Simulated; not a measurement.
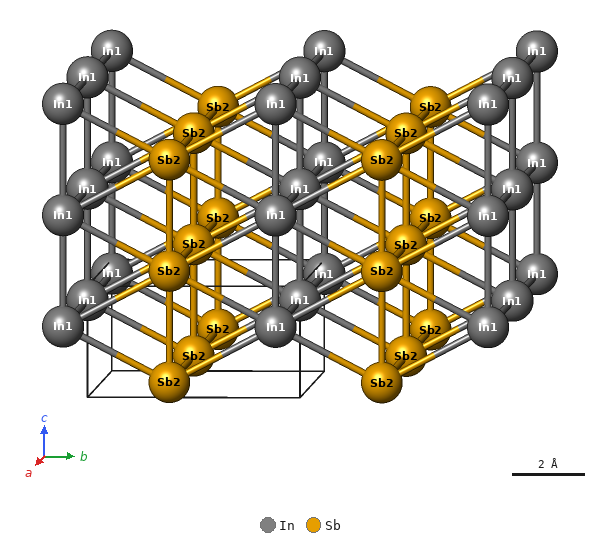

Figure 1. The structure (ball-and-stick view of the cell of the calculation, repeated 2 × 2 × 3, seen slightly off an axis; atoms are numbered from 1 in the order of the input). An atom can appear more than once, as a periodic image.

## Single-point calculation of InSb

- system: InSb (2 atoms in the cell)
- method: DFT PBEsol, scalar-relativistic, plane waves, PAW, PAW set soft_1, no spin polarisation

The structure derives from a Materials Project entry. Figures and captions count atoms from 1; the log counts them from 0 in places.

The program's output
```
Warning: [file] the record states the generating functional pbe (its physics header spells it `PBE`), which answers neither for hamiltonian.xc's functional nor for the pbesol family's — results may be inconsistent (PPs are generated against a specific XC)
Warning: [file] the record states the generating functional pbe (its physics header spells it `PBE`), which answers neither for hamiltonian.xc's functional nor for the pbesol family's — results may be inconsistent (PPs are generated against a specific XC)
Engine: dft, aarch64-unknown-linux-gnu
Pseudopotentials: kind: paw
Pseudopotential: In, paw, valence charge 13, recommended cutoff 420 eV (normal), [file]
Pseudopotential: Sb, paw, valence charge 15, recommended cutoff 420 eV (normal), [file]
Functional definition: PBEsol
  exchange = pbesol_x
  correlation = pbesol_c
Crystal: 2 atoms, lattice volume = 59.308 Å³
Basis set: ecut = 420 eV, 1157 PW (Γ), exchange–correlation on 48×80×48 points (8 copies of the dense FFT grid, shifted against one another)
Bands: 18, of which v1, the nominal top of the filled ones, is band 14 counted from 1 (13 counted from 0)
Symmetry: 2 space group operations
Space group: P2 (ITA 3), of the structure as read, at distance tolerance 3.9e-5 Å
k-points: 464 of 1568 (time reversal used)
Non-local potential: In, projectors of the file, l = 0: 2, l = 1: 2, l = 2: 2, l = 3: 1
Non-local potential: Sb, projectors of the file, l = 0: 2, l = 1: 2, l = 2: 2, l = 3: 1
PAW form: soft (Blöchl's): semilocal exchange-correlation on the pseudo side does not see the compensation charge
PAW frozen core: In, regenerated for the run's functional, and the local potential with it (the file was generated under x = pbe(κ = 0.804, μ = 0.2195149727645171), c = pbe(β = 0.06672455060314922))
PAW frozen core: Sb, regenerated for the run's functional, and the local potential with it (the file was generated under x = pbe(κ = 0.804, μ = 0.2195149727645171), c = pbe(β = 0.06672455060314922))
PAW one-centre angular grid: In, 590 points (default); XC on 64 Gauss nodes
PAW one-centre angular grid: Sb, 590 points (default); XC on 64 Gauss nodes
Initial density: superposition of atomic densities (chi_scale 0.1, normalization cell, long waves kept (reshape's long-wave potential 0.03 eV rms))
Initial wavefunctions: pseudopotential atomic-orbital guess
Functional: x = pbesol(κ = 0.804, μ = 0.12345679012345678), c = pbesol(β = 0.046)
SCF iter   1: F=—  HF=-11933.613789 eV  |F-HF|=—  |Δ(HF+E_count)|=         —  Δρ=1.93e-2  dr2=9.16e-1  ethr=3.10e-3  ⟨swp⟩=5.8  Hψ=42013  notcnv=0
preconditioner: auto → Kerker (q_TF=auto, 2.407 Å⁻¹)  [metal: Δε(μ)=0.007 eV  Ē_g=13.716 eV  σ=0.150 eV  W_gap=0.03  n_scr=14 (ndim 8)  ℏωp=20.5 eV  f_vac=0.000  D(μ)=1.49/eV (n_scr^D=8)]
SCF iter   2: F=—  HF=-11933.475178 eV  |F-HF|=—  |Δ(HF+E_count)|=   1.39e-1  Δρ=1.13e-2  dr2=3.31e-1  ethr=3.10e-3  ⟨swp⟩=1.9  Hψ=12917  notcnv=0  defer=13
SCF iter   3: F=—  HF=-11933.401053 eV  |F-HF|=—  |Δ(HF+E_count)|=   7.41e-2  Δρ=1.88e-3  dr2=6.39e-3  ethr=1.18e-3  ⟨swp⟩=2.0  Hψ=10725  notcnv=0  defer=40
SCF iter   4: F=—  HF=-11933.400695 eV  |F-HF|=—  |Δ(HF+E_count)|=   3.57e-4  Δρ=8.96e-4  dr2=8.53e-4  ethr=2.28e-5  ⟨swp⟩=2.1  Hψ=13559  notcnv=0  defer=52
SCF iter   5: F=—  HF=-11933.400599 eV  |F-HF|=—  |Δ(HF+E_count)|=   9.59e-5  Δρ=3.01e-4  dr2=1.10e-4  ethr=3.05e-6  ⟨swp⟩=2.2  Hψ=11854  notcnv=0  defer=52
SCF iter   6: F=—  HF=-11933.400581 eV  |F-HF|=—  |Δ(HF+E_count)|=   1.84e-5  Δρ=8.44e-5  dr2=8.24e-6  ethr=3.91e-7  ⟨swp⟩=2.2  Hψ=12929  notcnv=0  defer=52
SCF iter   7: F=—  HF=-11933.400582 eV  |F-HF|=—  |Δ(HF+E_count)|=   1.15e-6  Δρ=2.32e-5  dr2=4.13e-7  ethr=2.94e-8  ⟨swp⟩=2.0  Hψ=12414  notcnv=0  defer=62
SCF iter   8: F=-11933.400582 eV  HF=-11933.400582 eV  |F-HF|=1.26e-8  |Δ(HF+E_count)|=   5.08e-8  Δρ=4.61e-6  dr2=2.11e-8  ethr=3.57e-10  ⟨swp⟩=11.5  Hψ=67467  notcnv=0
SCF 1 converged in 8 iterations: F = -11933.400582 eV  dr2 = 2.11e-8
  greatest PAW one-centre occupation: 0.996 electrons in one spin orbital (limit 2), on the Sb atom at site 1 (counted from 0), in its partial waves of l = 2
SCF converged after 8 iterations
Free energy (F): -11933.400582 eV
Harris-Foulkes:  -11933.400582 eV  (|F-HF|=1.26e-8)
Internal energy: -11933.384582 eV  (E = F + TS)
E sigma→0 (E₀):  -11933.392582 eV
Entropy (-TS):   -0.016000 eV (-8.000 meV/atom)
Fermi energy:    9.259785 eV
--- Per-component energies (eV) ---
  E_band       = -209.334008
  E_kinetic    = 377.576968
  E_local      = -2646.021195  (includes V_loc(G=0)·N_el)
  E_nonlocal   = 718.738779
  E_hartree    = 1074.348062
  E_xc         = -240.142056
  E_vxc        = -180.426405  (∫ρ·V_xc dr)
  E_paw        = -8601.561931  (= ΣΔE_a)
  E_vpaw       = -627.900221  (= ΣTr[D̂ρ^β])
  E_aug_tail   = 0.000265  (compensation charges beyond the density's cutoff)
  E_ewald      = -2616.891234
  E_core_change = 0.567759  (= ΣΔE_core)
  E_smearing   = -0.016000  (= −TS)
  E_closure    = 0.000000  (closes the sum)
  Σ components = -11933.400582   (vs F -11933.400582, Δ=0.00e0)
--- Forces (eV/Å), atoms counted from 1 ---
  atom   1  In    -0.00000000     0.00000000    -0.00013550
  atom   2  Sb     0.00000000    -0.00000000     0.00013551
  max |Σ_I F_I| component: 1.38e-8 eV/Å
--- Stress (GPa, compression-positive) ---
       -4.220978       0.864275      -0.000000
        0.864275      -3.984981       0.000000
       -0.000000       0.000000      -2.319698
  P = ⅓ Tr σ = -3.5086 GPa (-35.086 kbar)
--- Band table (eV; the first three rows and the last of 464) ---
  k-point 0: bands = ["-19.7128", "-19.6456", "-19.6003", "-19.5927", "-19.5839", "-5.4658", "-5.2910", "-5.0499", "-5.0408", "-4.9657", "-2.0178", "3.0807", "5.0062", "12.5989", "12.7924", "15.5816", "16.6293", "16.7027"]
  k-point 1: bands = ["-19.7083", "-19.6440", "-19.6021", "-19.5926", "-19.5855", "-5.4517", "-5.2829", "-5.0598", "-5.0400", "-4.9726", "-1.9466", "3.1466", "5.0919", "11.7600", "12.8607", "15.5015", "16.5482", "16.7321"]
  k-point 2: bands = ["-19.6967", "-19.6383", "-19.6074", "-19.5921", "-19.5901", "-5.4173", "-5.2553", "-5.0874", "-5.0377", "-4.9920", "-1.7342", "3.3422", "5.3465", "10.2008", "13.0592", "14.9303", "15.0668", "16.8587"]
  k-point 463: bands = ["-19.6568", "-19.6329", "-19.6250", "-19.5800", "-19.5303", "-5.3038", "-5.2156", "-5.1850", "-5.0269", "-4.8167", "2.8844", "6.2641", "6.5940", "8.1351", "8.2913", "9.8121", "12.4638", "12.9588"]
```

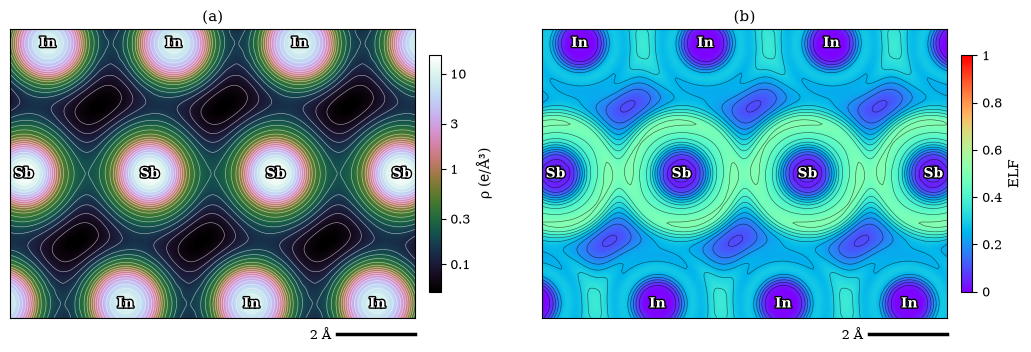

Figure 2. (a) valence charge density (pseudo); (b) ELF on the (011) plane of the conventional cell. In–In (3.20 Å): the density is about 0.16 e/Å³ at the midpoint; the ELF is about 0.35 at the midpoint, which marks metallic bonding. Sb–Sb (3.20 Å): ρ is about 0.21 e/Å³ halfway; the ELF is about 0.50 at the midpoint (nearly free electrons, as in a simple metal). In–Sb (3.37 Å): the density is about 0.14 e/Å³ at the midpoint; the ELF is about 0.30 at the midpoint; no shared electron pair. Away from the nuclei the density in this plane falls to 0.05 e/Å³ at its lowest. Core electrons are frozen (PAW), so the fields are smoothed inside the atomic spheres.

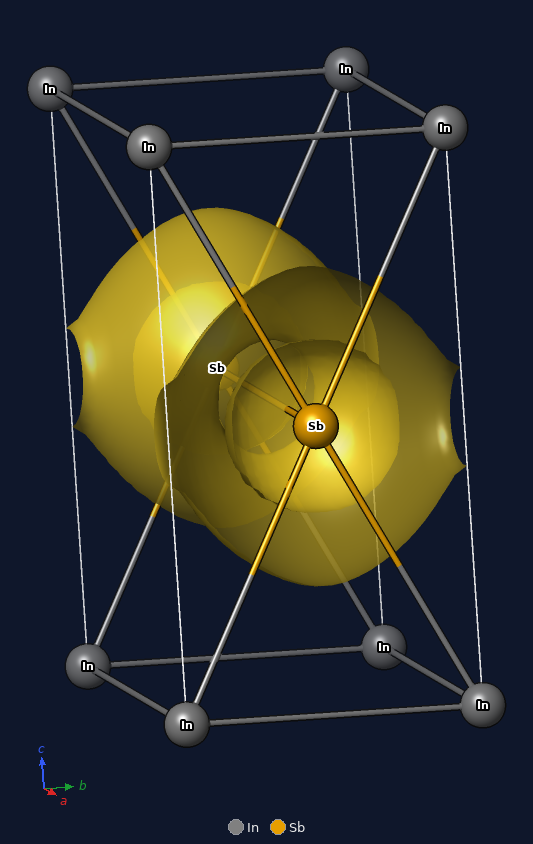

Figure 3. Isosurface of the electron localisation function at 0.4 (yellow), seen slightly off an axis. Core shells and regions of very low density are left out. Sticks mark near contacts. The outline is the cell set on symmetry axes. The ELF exceeds this value in sheets that run through the cell in two directions, counted in one cell of 2 atoms. Profiles from the grid: In–In (3.20 Å): the ELF is about 0.30 at the midpoint (no shared electron pair). Sb–Sb (3.20 Å): the ELF is about 0.45 at the midpoint, as expected for nearly free electrons, as in a simple metal.

This output came from the following input.

The input
```yaml
crystal:
  lattice:
    - [3.1833072467, -0.3319088125, 0.0]
    - [-0.614616659, 5.894732502, 0.0]
    - [0.0, 0.0, 3.1953196787]
  atoms:
    - { symbol: In, position: [0.0, 0.0, 0.8748044108] }
    - { symbol: Sb, position: [0.0, 0.5, 0.3751955892] }
basis:
  ecutwfc: 420
kpoints:
  mp_grid: { grid: [14, 8, 14] }
hamiltonian:
  xc: pbesol
  pseudopotentials: { kind: paw, paw: { folder: soft_1 } }
scf:
  occupations: { method: gaussian, width: 0.15 }
output:
  forces: true
  stress: true
  eigenvalues: true
  write_density: true
  write_potential: true
  elf: true
  volumetric_format: npy
```

Command:
```bash
dft run input.yaml --threads 2 --pin off --max-ram 4096MiB --backend cpu --events-out ev --progress --plain --runs-dir out
```

Summary

```csv
quantity,value
outcome,converged
space group (tolerance 0.01 Å),P2/m (10)
electrons treated,28
free energy,−11933.4006 eV
Fermi energy,9.260 eV
gap on the k-point mesh,none (metallic)
pressure,−3.51 GPa
largest force (length of the vector),under 0.001 eV/Å
hardware,"2 threads of Arm Neoverse N1, 98 GiB of memory available, shared host"
wall time,58 s (CPU time 1.9 min)
peak memory,0.71 GiB
```

The program warns: the PAW datasets were made with another functional.
